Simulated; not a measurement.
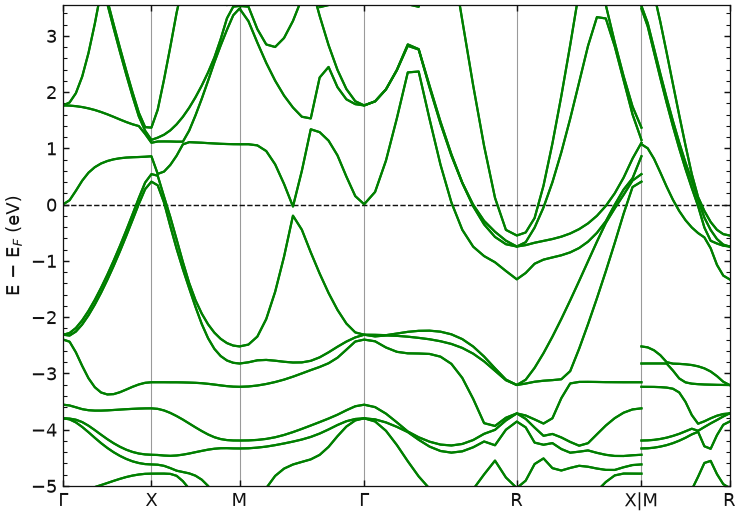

What does this figure show?

Band structure of PdAl₃, space group Pm-3m, 4 atoms in the cell (cubic a = 3.947 Å). Method: PBEsol, built-in PAW, spin-orbit coupling, no magnetisation, 7×7×7 k mesh, 420 eV cutoff, Fermi-Dirac smearing of 0.05 eV. Energies are counted from the Fermi level.

A metal: bands cross the Fermi level along this path. At M the nearest levels lie 2.52 eV below and 1.07 eV above the Fermi level.

The PAW data sets were made with another functional. The cell comes from a database of computed structures, and whether it is the stable form of this composition wasn't checked. Bands are joined in order of energy, so crossings between the computed points show as kinks or gaps.

The PBEsol band structure with spin-orbit coupling behind this (4 atoms in its input) took 19 s of wall time on 2 threads of Arm Neoverse V2, with a peak memory of 0.46 GiB. The host was shared, and the program was a development build.
